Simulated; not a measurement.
**EuCd2P2: parallel and opposed starts**

Aim: find out whether EuCd2P2 carries moments, and which collinear order costs least.

Method: PBEsol with U = 7.8 eV on Eu f; plane-wave spin-polarised DFT, collinear, default PAW files, self-consistent single point.

In doubt: couplings from runs with rigid moments are approximate, which bears on exchange couplings and what follows from them.

### 1. The starting structure

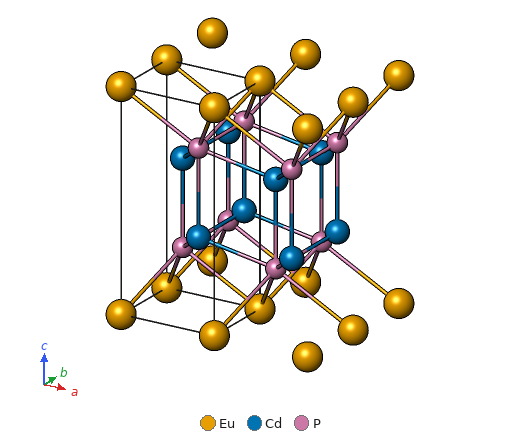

The starting structure, seen slightly off an axis (europium orange, cadmium blue, phosphorus pink). 2×2×1 cells are drawn. Bonds to atoms that aren't drawn are left out. Some periodic images of atoms are drawn too.

### 2. Start 1: ferro +

A self-consistent run from these starting moments shows which magnetic state they lead to.

All moments start parallel, the simplest order.

File input.yaml:

```yaml
crystal:
  lattice:
    - [4.3397285508, 0.0, 0.0]
    - [-2.1698642754, 3.7583151705, 0.0]
    - [0.0, 0.0, 7.13261692]
  atoms:
    - { symbol: Eu, position: [0.0, 0.0, 0.0], spin: 7.0 }
    - { symbol: Cd, position: [0.66666667, 0.33333333, 0.36159118] }
    - { symbol: Cd, position: [0.33333333, 0.66666667, 0.63840882] }
    - { symbol: P, position: [0.66666667, 0.33333333, 0.75297234] }
    - { symbol: P, position: [0.33333333, 0.66666667, 0.24702766] }
magnetization:
  spin_polarized: true
kpoints:
  mp_grid: { grid: [10, 10, 6] }
hamiltonian:
  xc: pbesol
  hubbard:
    sites: [{ species: Eu, l: f, u_eff: 7.8 }]
    projectors: ortho-atomic
scf:
  occupations: { method: fermi_dirac, width: 0.15 }
checkpoint:
  write: ground.run
  compress: false
  write_wavefunctions: false
  write_every: 100000
```

Run with:

```
$ dft run input.yaml --threads 4 --pin off --max-ram 8192MiB --backend cpu --events-out ev --progress --plain --runs-dir out
```

Numbers of over 12 decimals in the logs are rounded to 6 here.

What it wrote:

```text
band count auto-derived: 46 (N_el = 67.0; filled up to band 34; 45 by the electrons, moments and atoms)
Engine: dft, aarch64-unknown-linux-gnu
Pseudopotentials: kind: paw
Pseudopotential: Eu, paw, valence charge 17, recommended cutoff 420 eV (normal), Eu.paw
Pseudopotential: Cd, paw, valence charge 20, recommended cutoff 420 eV (normal), Cd.paw
Pseudopotential: P, paw, valence charge 5, recommended cutoff 420 eV (normal), P.paw
Functional definition: PBEsol
  exchange = pbesol_x
  correlation = pbesol_c
Crystal: 5 atoms, lattice volume = 116.333 Å³
Basis set: ecut = 420 eV, 2273 PW (Γ)
Bands: 47, of which v1, the nominal top of the filled ones, is band 34 counted from 1 (33 counted from 0)
Symmetry: 12 space group operations
Space group: P-3m1 (ITA 164), of the structure as read, at distance tolerance 4.9e-5 Å
Magnetic group: BNS 164.85 (UNI 1315), of the structure as read, at distance tolerance 4.9e-5 Å
k-points: 72 of 600
Non-local potential: Eu, projectors of the file, l = 0: 3, l = 1: 2, l = 2: 2, l = 3: 3
Non-local potential: Cd, projectors of the file, l = 0: 3, l = 1: 2, l = 2: 2, l = 3: 1
Non-local potential: P, projectors of the file, l = 0: 2, l = 1: 2, l = 2: 2
PAW form: soft (Blöchl's): semilocal exchange-correlation on the pseudo side does not see the compensation charge
PAW frozen core: Eu, regenerated for the run's functional, and the local potential with it (the file was generated under x = pbe(κ = 0.804, μ = 0.219515), c = pbe(β = 0.066725))
PAW frozen core: Cd, regenerated for the run's functional, and the local potential with it (the file was generated under x = pbe(κ = 0.804, μ = 0.219515), c = pbe(β = 0.066725))
PAW frozen core: P, regenerated for the run's functional, and the local potential with it (the file was generated under x = pbe(κ = 0.804, μ = 0.219515), c = pbe(β = 0.066725))
PAW one-centre angular grid: Eu, 590 points (default); XC on 64 Gauss nodes
PAW one-centre angular grid: Cd, 590 points (default); XC on 64 Gauss nodes
PAW one-centre angular grid: P, 110 points (default); XC on 64 Gauss nodes
Initial density: superposition of atomic densities (chi_scale 0.1, normalization cell, long waves kept (reshape's long-wave potential 0.17 eV rms))
Initial wavefunctions: pseudopotential atomic-orbital guess
Functional: x = pbesol(κ = 0.804, μ = 0.123457), c = pbesol(β = 0.046)
SCF iter   1: F=—  HF=-26513.839544 eV  |F-HF|=—  |Δ(HF+E_count)|=         —  Δρ=3.96e-2 (↑3.96e-2 ↓2.30e-2)  dr2=2.81e0  dr2_m=5.44e-1  M=6.992 μB ∫|m|=7.089 μB  β_m=0.30  ethr=3.10e-3  ⟨swp⟩=6.6  Hψ=26680  notcnv=0  defer=34
preconditioner: auto → Resta (q_TF=auto, 2.489 Å⁻¹)  ε∞=4.6  [insulator: Δε(μ)=0.819 eV  Ē_g=12.618 eV  σ=0.150 eV  W_gap=0.51  n_scr=34 (ndim 8)  ℏωp=24.1 eV  f_vac=0.011  D(μ)=0.12/eV (n_scr^D=0)  ε∞_Penn≈4.6]
spin=Collinear: Resta preconditioning applied to the charge; magnetization (m = ρ↑ − ρ↓) channel mixes plain (no charge-response kernel on spin).
SCF iter   2: F=—  HF=-26514.143673 eV  |F-HF|=—  |Δ(HF+E_count)|=   3.04e-1  Δρ=2.41e-2 (↑2.41e-2 ↓1.55e-2)  dr2=1.05e0  dr2_m=2.26e-1  M=6.996 μB ∫|m|=7.109 μB  β_m=0.47  ethr=3.10e-3  ⟨swp⟩=3.2  Hψ=12991  notcnv=0
SCF iter   3: F=—  HF=-26515.223847 eV  |F-HF|=—  |Δ(HF+E_count)|=    1.08e0  Δρ=9.94e-3 (↑9.94e-3 ↓5.15e-3)  dr2=1.69e-1  dr2_m=2.74e-2  M=7.000 μB ∫|m|=7.164 μB  β_m=0.62  ethr=1.57e-3  ⟨swp⟩=4.1  Hψ=17979  notcnv=0  defer=2
SCF iter   4: F=—  HF=-26515.418756 eV  |F-HF|=—  |Δ(HF+E_count)|=   1.95e-1  Δρ=2.17e-3 (↑2.17e-3 ↓1.43e-3)  dr2=9.54e-3  dr2_m=1.24e-3  M=7.000 μB ∫|m|=7.174 μB  β_m=0.64  ethr=2.52e-4  ⟨swp⟩=4.3  Hψ=16016  notcnv=0  defer=3
SCF iter   5: F=—  HF=-26515.422645 eV  |F-HF|=—  |Δ(HF+E_count)|=   3.89e-3  Δρ=9.15e-4 (↑9.15e-4 ↓6.27e-4)  dr2=2.48e-3  dr2_m=1.68e-4  M=6.999 μB ∫|m|=7.169 μB  β_m=0.82  ethr=1.42e-5  ⟨swp⟩=2.6  Hψ=11932  notcnv=0  defer=1
SCF iter   6: F=—  HF=-26515.425394 eV  |F-HF|=—  |Δ(HF+E_count)|=   2.75e-3  Δρ=4.79e-4 (↑4.79e-4 ↓3.30e-4)  dr2=5.63e-4  dr2_m=2.82e-5  M=6.999 μB ∫|m|=7.168 μB  β_m=0.75  ethr=3.70e-6  ⟨swp⟩=2.0  Hψ=10991  notcnv=0
SCF iter   7: F=—  HF=-26515.425256 eV  |F-HF|=—  |Δ(HF+E_count)|=   1.38e-4  Δρ=6.74e-5 (↑6.31e-5 ↓6.74e-5)  dr2=2.80e-5  dr2_m=2.78e-7  M=6.999 μB ∫|m|=7.170 μB  β_m=0.88  ethr=8.40e-7  ⟨swp⟩=2.5  Hψ=10816  notcnv=0  defer=1
Initial density: handed on by an earlier stage of this run
iter 1 solved again at ethr=4.06e-8 eV; its pass at ethr=1.49e-6 eV (dr2=2.72e-5 eV) is discarded
SCF iter   1: F=—  HF=-26515.425269 eV  |F-HF|=—  |Δ(HF+E_count)|=         —  Δρ=1.09e-4 (↑1.09e-4 ↓6.71e-5)  dr2=4.12e-5  dr2_m=1.78e-6  M=6.999 μB ∫|m|=7.169 μB  ethr=4.06e-8  ⟨swp⟩=2.2  Hψ=55476  notcnv=0
iteration 1: the SCF starts in the orbital order of the open f shells that the search before it chose, by its bands or by converging an SCF in each of two, with that order's moments; no other order was found more than 0.2 meV higher (one found slightly lower counts as degenerate)
preconditioner: auto → Resta (q_TF=auto, 2.489 Å⁻¹)  ε∞=4.5  [insulator: Δε(μ)=0.422 eV  Ē_g=12.826 eV  σ=0.150 eV  W_gap=0.60  n_scr=34 (ndim 8)  ℏωp=24.1 eV  f_vac=0.024  D(μ)=0.07/eV (n_scr^D=0)  ε∞_Penn≈4.5]
spin=Collinear: Resta preconditioning applied to the charge; magnetization (m = ρ↑ − ρ↓) channel mixes plain (no charge-response kernel on spin).
SCF iter   2: F=—  HF=-26515.425318 eV  |F-HF|=—  |Δ(HF+E_count)|=   4.89e-5  Δρ=2.21e-4 (↑2.21e-4 ↓6.76e-5)  dr2=1.20e-4  dr2_m=8.31e-6  M=6.999 μB ∫|m|=7.170 μB  β_m=0.30  ethr=4.06e-8  ⟨swp⟩=2.4  Hψ=11527  notcnv=0
SCF iter   3: F=—  HF=-26515.425285 eV  |F-HF|=—  |Δ(HF+E_count)|=   3.27e-5  Δρ=6.26e-5 (↑6.26e-5 ↓3.38e-5)  dr2=2.06e-5  dr2_m=3.11e-7  M=6.999 μB ∫|m|=7.170 μB  β_m=0.35  ethr=4.06e-8  ⟨swp⟩=2.0  Hψ=9937  notcnv=0
SCF iter   4: F=—  HF=-26515.425280 eV  |F-HF|=—  |Δ(HF+E_count)|=   4.73e-6  Δρ=1.56e-5 (↑1.19e-5 ↓1.56e-5)  dr2=2.31e-6  dr2_m=2.86e-8  M=6.999 μB ∫|m|=7.170 μB  β_m=0.55  ethr=3.07e-8  ⟨swp⟩=1.7  Hψ=8252  notcnv=0
SCF iter   5: F=-26515.425279 eV  HF=-26515.425279 eV  |F-HF|=1.49e-8  |Δ(HF+E_count)|=   9.81e-7  Δρ=5.20e-6 (↑5.20e-6 ↓4.34e-6)  dr2=8.50e-8  dr2_m=1.12e-8  M=6.999 μB ∫|m|=7.170 μB  ethr=1.49e-10  ⟨swp⟩=7.4  Hψ=32953  notcnv=0
SCF 1 converged in 5 iterations: F = -26515.425279 eV  dr2 = 8.50e-8
  greatest PAW one-centre occupation: 1.000 electrons in one spin orbital (limit 2), on the Cd atom at site 2 (counted from 0), in its partial waves of l = 0
SCF converged after 12 iterations (7 of them in the search for the orbital order of the open f shells)
Magnetization: 6.9991 μB (36.9996 up, 30.0004 down)
Absolute magnetization: 7.1712 μB (∫|ρ↑−ρ↓|, with the PAW one-centre terms)
Spin contamination: 0.0163 ħ² per cell (⟨S²⟩ above its minimum at these occupations)
Per-site moments (μB) at R_I (Å): [(6.899491, 1.263505), (-0.00384648, 1.087113), (-0.00384648, 1.087113), (-0.027906, 1.087113), (-0.027906, 1.087113)]
Free energy (F): -26515.425279 eV
Harris-Foulkes:  -26515.425279 eV  (|F-HF|=1.49e-8)
Internal energy: -26515.417254 eV  (E = F + TS)
E sigma→0 (E₀):  -26515.421266 eV
Entropy (-TS):   -0.008026 eV (-1.605 meV/atom)
Fermi energy:    10.943241 eV
--- Per-component energies (eV) ---
  E_band       = -905.687007
  E_kinetic    = 1497.906587
  E_local      = -9482.230807  (includes V_loc(G=0)·N_el)
  E_nonlocal   = 624.783629
  E_hartree    = 4283.758331
  E_xc         = -648.245153
  E_vxc        = -765.146449  (∫ρ·V_xc dr)
  E_hubbard    = 0.195443  (on-site DFT+U / exact-exchange correction)
  E_vhub       = -26.790778  (the Hubbard potential's part of the band-sum identity)
  E_paw        = -15426.263823  (= ΣΔE_a)
  E_vpaw       = -1321.721459  (= ΣTr[D̂ρ^β])
  E_aug_tail   = 0.000029  (compensation charges beyond the density's cutoff)
  E_ewald      = -7366.684432
  E_core_change = 1.362943  (= ΣΔE_core)
  E_smearing   = -0.008026  (= −TS)
  E_closure    = -0.000000  (closes the sum)
  Σ components = -26515.425279   (vs F -26515.425279, Δ=0.00e0)
--- Band table (eV; the first three rows and the last of 144) ---
  k-point 0 ↑: bands = [... 30 lower, 8.3289, 8.4014, 9.0724, 9.0724, 10.6985, 10.6985, 10.7019, 11.1202, ... 9 higher]
  k-point 1 ↑: bands = [... 30 lower, 8.3288, 8.4014, 9.1401, 9.1401, 10.0083, 10.5660, 10.5660, 11.3333, ... 9 higher]
  k-point 2 ↑: bands = [... 30 lower, 8.3288, 8.4014, 9.1826, 9.3054, 9.3054, 10.2908, 10.2908, 11.2646, ... 9 higher]
  k-point 71 ↓: bands = [... 30 lower, 12.7670, 12.9372, 14.3745, 14.5397, 14.8338, 14.8444, 16.0866, 16.7861, ... 9 higher]
Occupation matrices written to <dir>
```

The job ended after 25 s (4 threads of Arm Neoverse V2, shared host; peak memory 0.89 GiB; 90 s of CPU time).

Reading the cycles: dr2 is the Hartree energy of the density residual (eV), the measure of convergence; HF is the Harris–Foulkes estimate of the energy, which meets the free energy F at convergence.

Site moment by atom:

```csv
atom,site moment (μB)
Eu1,6.90
Cd2,0.00
Cd3,0.00
P4,-0.03
P5,-0.03
```

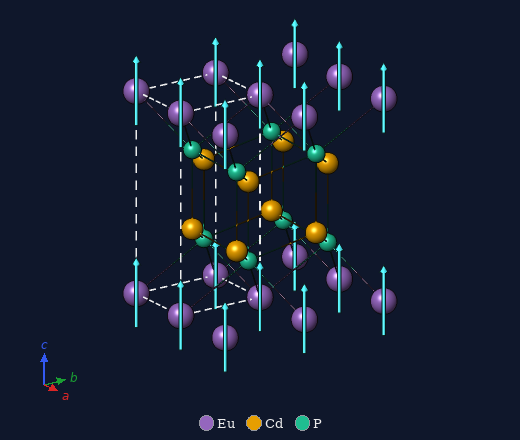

Site moment as arrows, the longest 6.90 μB. Up and down stand for the sign. Arrows give size and sign along the axis of quantisation, drawn up and down the page. Bonds to atoms that aren't drawn are left out. 2×2×1 cells are drawn. Some periodic images of atoms are drawn too.

The run ends ferromagnetic, with moments up to 6.90 μB.

### 3. Run 2 (antiferro q=(0,1/2,0) +−)

Wavevectors q are in fractions of the reciprocal vectors of the first cell as typed.

Opposed moments come next; the k mesh has the same density, so that energies compare.

This order needs a doubled cell of 10 atoms.

input.yaml, the sections that differ from step 2:

```yaml
crystal:
  lattice:
    - [4.3397285508, 0.0, 0.0]
    - [-4.3397285508, 7.516630341, 0.0]
    - [0.0, 0.0, 7.13261692]
  atoms:
    - { symbol: Eu, position: [0.0, 0.0, 0.0], spin: 7.0 }
    - { symbol: Eu, position: [0.0, 0.5, 0.0], spin: -7.0 }
    - { symbol: Cd, position: [0.66666667, 0.166666665, 0.36159118] }
    - { symbol: Cd, position: [0.66666667, 0.666666665, 0.36159118] }
    - { symbol: Cd, position: [0.33333333, 0.333333335, 0.63840882] }
    - { symbol: Cd, position: [0.33333333, 0.833333335, 0.63840882] }
    - { symbol: P, position: [0.66666667, 0.166666665, 0.75297234] }
    - { symbol: P, position: [0.66666667, 0.666666665, 0.75297234] }
    - { symbol: P, position: [0.33333333, 0.333333335, 0.24702766] }
    - { symbol: P, position: [0.33333333, 0.833333335, 0.24702766] }
kpoints:
  mp_grid: { grid: [10, 5, 6] }
# magnetization, hamiltonian, scf, checkpoint: as in step 2
```

What it wrote:

```text
[...]
Crystal: 10 atoms, lattice volume = 232.667 Å³
Basis set: ecut = 420 eV, 4561 PW (Γ)
Bands: 91, of which v1, the nominal top of the filled ones, is band 67 counted from 1 (66 counted from 0)
Symmetry: 4 space group operations
[...]
k-points: 96 of 300
[...]
Starting magnetic order: antiferromagnet; a translation exchanges its spin sublattices: spin-degenerate at every k-point
[...]
SCF iter   1: F=—  HF=-53027.648730 eV  |F-HF|=—  |Δ(HF+E_count)|=         —  Δρ=3.24e-2 (↑3.24e-2 ↓3.24e-2)  dr2=5.62e0  dr2_m=1.09e0  M=0.000 μB ∫|m|=14.042 μB  β_m=0.30  ethr=3.10e-3  ⟨swp⟩=6.3  Hψ=70363  notcnv=0  defer=143
[...]
SCF iter   5: F=-53030.846164 eV  HF=-53030.846164 eV  |F-HF|=2.00e-9  |Δ(HF+E_count)|=   1.59e-9  Δρ=1.56e-6 (↑1.56e-6 ↓1.50e-6)  dr2=1.98e-8  dr2_m=7.32e-10  M=0.000 μB ∫|m|=14.259 μB  ethr=7.46e-11  ⟨swp⟩=7.6  Hψ=76356  notcnv=0
SCF 1 converged in 5 iterations: F = -53030.846164 eV  dr2 = 1.98e-8
[...]
SCF converged after 13 iterations (8 of them in the search for the orbital order of the open f shells)
Magnetization: 0.0000 μB (67.0000 up, 67.0000 down)
Absolute magnetization: 14.2629 μB (∫|ρ↑−ρ↓|, with the PAW one-centre terms)
[...]
Per-site moments (μB) at R_I (Å): [(6.899546, 1.263505), (-6.899546, 1.263505), (0.00198249, 1.087113), (-0.00198246, 1.087113), (-0.00198246, 1.087113), (0.00198249, 1.087113), (-0.00503374, 1.087113), (0.00503362, 1.087113), (0.00503362, 1.087113), (-0.00503374, 1.087113)]
Free energy (F): -53030.846164 eV
[...]
Internal energy: -53030.831405 eV  (E = F + TS)
E sigma→0 (E₀):  -53030.838785 eV
Entropy (-TS):   -0.014758 eV (-1.476 meV/atom)
Fermi energy:    10.938222 eV
[...]
--- Band table (eV; the first three rows and the last of 192) ---
  k-point 0 ↑: bands = [... 63 lower, 9.1277, 10.5276, 10.5736, 10.5762, 11.1770, 11.4714, 11.5162, 12.7881, ... 20 higher]
  k-point 1 ↑: bands = [... 63 lower, 9.2496, 9.9225, 10.4482, 10.4509, 11.3228, 11.5834, 11.8427, 12.8586, ... 20 higher]
  k-point 2 ↑: bands = [... 63 lower, 9.4292, 9.5105, 10.1767, 10.1793, 11.2955, 11.6980, 12.2608, 12.5662, ... 20 higher]
  k-point 95 ↓: bands = [... 63 lower, 8.6981, 8.7641, 9.0889, 9.0890, 12.7803, 12.7863, 12.9424, 13.2025, ... 20 higher]
Occupation matrices written to <dir>
```

Wall time 2.7 min (4 threads); peak memory 3.1 GiB.

Site moment by atom:

```csv
atom,site moment (μB)
Eu1,6.90
Eu2,-6.90
Cd3,0.00
Cd4,0.00
Cd5,0.00
Cd6,0.00
P7,-0.01
P8,0.01
P9,0.01
P10,-0.01
```

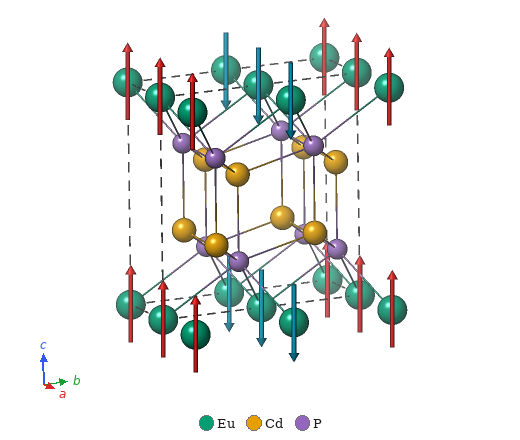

Site moment as arrows, the longest 6.90 μB. Up and down stand for the sign. Arrows give size and sign along the axis of quantisation, drawn up and down the page. The two directions have two colours. Bonds to atoms that aren't drawn are left out. 2×1×1 cells are drawn. Some periodic images of atoms are drawn too.

The run ends antiferromagnetic, with moments up to 6.90 μB, 0.440 meV an atom above the first run in free energy.

### 4. Ranking

Lowest of the starts tried; no proof of the ground state. Ranking, by row:

```csv
typed order,final state,order kept,energy over the lowest (meV an atom),energy (meV a magnetic atom),largest moment (μB),net moment (μB a cell),atoms
ferro +,ferromagnetic,yes,0,0,6.899,6.999,5
"antiferro q=(0,1/2,0) +-",antiferromagnetic,yes,0.44,2.198,6.9,0,10
```

### 5. Outcome

| Quantity | Value |
| --- | --- |
| lowest state found | ferromagnetic (typed ferro +) |
| largest site moment in that state | 6.90 μB |
| net moment a cell in that state | 7 μB |
| next state | antiferromagnetic, 2.20 meV a magnetic atom higher |

Of the runs that finished, the ferromagnetic state from the start «ferro +» lies lowest, with moments up to 6.90 μB, 2.2 meV a magnetic atom below the next, an antiferromagnetic state. The moments on Eu change by no more than 1 % between the orders, so they keep their size. A coupling run on the lowest state with moments reads a negative rotation (-0.084 meV a cell at q = (0.00, 0.00, -0.50) of its cell, a point of a coarse mesh), so another order, collinear or not, may lie lower; for orders in the ranking the self-consistent energies outweigh this reading.

Caveats: Only 2 distinct end states were reached, which is no proof of the ground state: further patterns and wavevectors are not in the ranking. The cell is a computed entry of a database, at its computed volume; whether it is the phase that this substance takes at low temperature was not checked, so the results belong to this structure alone. The 4f shell is half filled, so it carries no orbital moment to first order.

[Logs and program files are shortened in this print: banners, set-up blocks, solver, clock and traceback lines can be left out without a mark of their own.]

[Logs are printed without paths, hosts, clocks, repeated set-up lines and the standing remarks that a program may print on its own settings, such as how far it seeks lower states.]

[Hosts, paths, dates, database ids (printed as entryN), source tags and the programs' standing remarks are cut or masked in the printed files.]

[Where a cell is said to come from a database of computed structures, the database is the Materials Project.]
